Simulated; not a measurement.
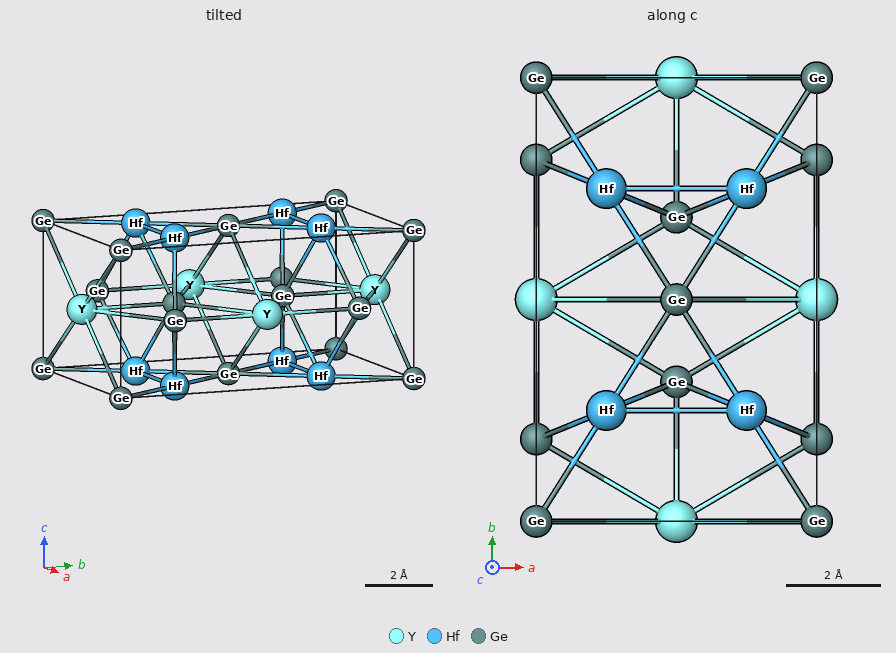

Ball-and-stick drawing of the structure, looking slightly off an axis and along the c axis. The wireframe shows the conventional unit cell. Cell: a = 6.03 Å, b = 9.54 Å, c = 4.50 Å, α = 90.00°, β = 90.00°, γ = 90.00°.

Its origin is a structure type filled with these elements by a generator (whether the compound takes this form wasn't checked). Earlier steps of the study, as a rule a relaxation of our own, may have changed the cell and positions, so they can lie some per cent off the listed ones. The program was used for an electronic-structure calculation on it.

> Caption:

The material is YHf₂Ge₃. The atoms follow space group Cmmm (No. 65); the Bravais lattice is base-centred orthorhombic. The cell has 12 atoms, namely 2 Y, 4 Hf, 6 Ge.

The numbers come from an electronic-structure code, DFT PBE, scalar-relativistic, plane waves, PAW, using wavefunction cutoff 420 eV, k-points about 0.17 Å⁻¹ apart, Gaussian smearing of 0.1 eV, no spin polarisation.

> What is the band gap, if any?

A metal: bands cross the Fermi level.

> What net charge does each kind of atom have (Bader)?

Y +1.48 e; Hf +0.87 e; Ge -1.21 to -0.80 e.

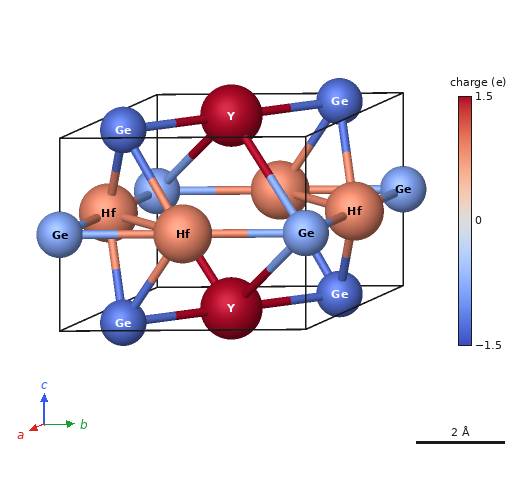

The atoms coloured by those charges. The run's cell of 6 atoms is drawn, so axes and origin can differ from the first picture.

> Does this geometry sit at a stationary point of the energy?

Yes. All forces vanish to within 0.01 eV/Å. The pressure is 0.0 GPa, close to zero.

The PBE single point behind this (6 atoms in its input) took 2.2 min of wall time on one thread of Intel Xeon 6975P-C (Granite Rapids), with a peak memory of 1.3 GiB. Launch command: `dft run input.yaml --threads 1 --pin off --max-ram 2560MiB --backend cpu --events-out ev --progress --plain --runs-dir out`. The host was shared, so the time is rough. The program was a development build.
